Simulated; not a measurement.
# Neighbours in SbAs, shell by shell

SbAs, trigonal, space group R3m (No. 160), a = 4.060 Å and c = 10.509 Å. Cell and atoms were relaxed with PBE with D3(BJ) dispersion.

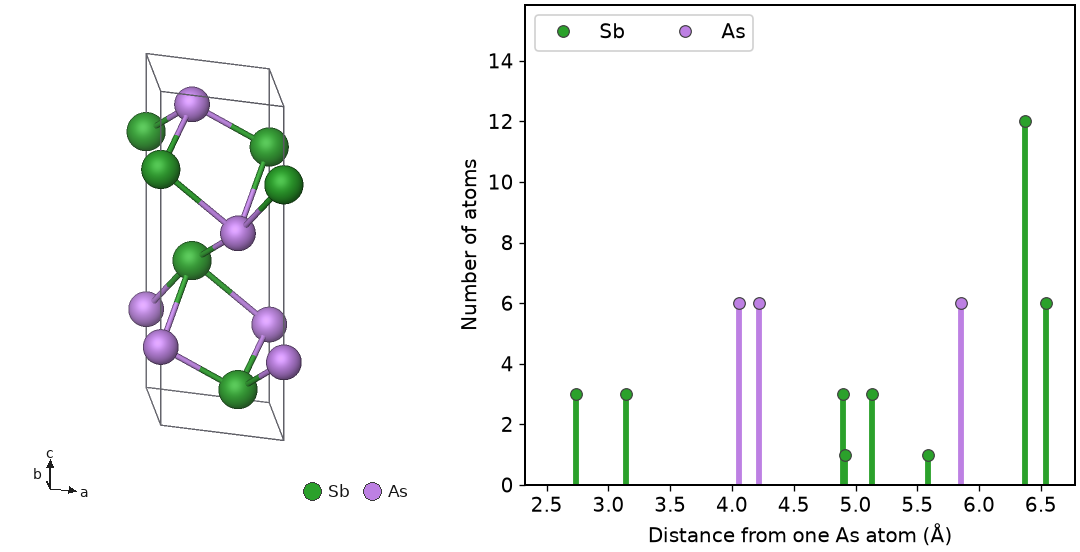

Counting outward from one As, the atoms come in shells: 3 Sb at 2.74 Å, 3 Sb at 3.14 Å, 6 As at 4.06 Å and 6 As at 4.21 Å. These are the distances at which a pair distribution function of the crystal peaks. The nearest other As atoms lie 4.06 Å away, 1.48 times as far as the first shell.

| distance (Å) | element | atoms |
| --- | --- | --- |
| 2.738 | Sb | 3 |
| 3.139 | Sb | 3 |
| 4.060 | As | 6 |
| 4.215 | As | 6 |
| 4.897 | Sb | 3 |
| 4.919 | Sb | 1 |
| 5.132 | Sb | 3 |
| 5.590 | Sb | 1 |
| 5.852 | As | 6 |
| 6.370 | Sb | 12 |
| 6.544 | Sb | 6 |

Run time: 11 s on 8 threads of Arm Neoverse V1, shared host (cell relaxation, PBE+D3(BJ), SbAs, 2 atoms, k-mesh 12×12×12, cutoff 420 eV).
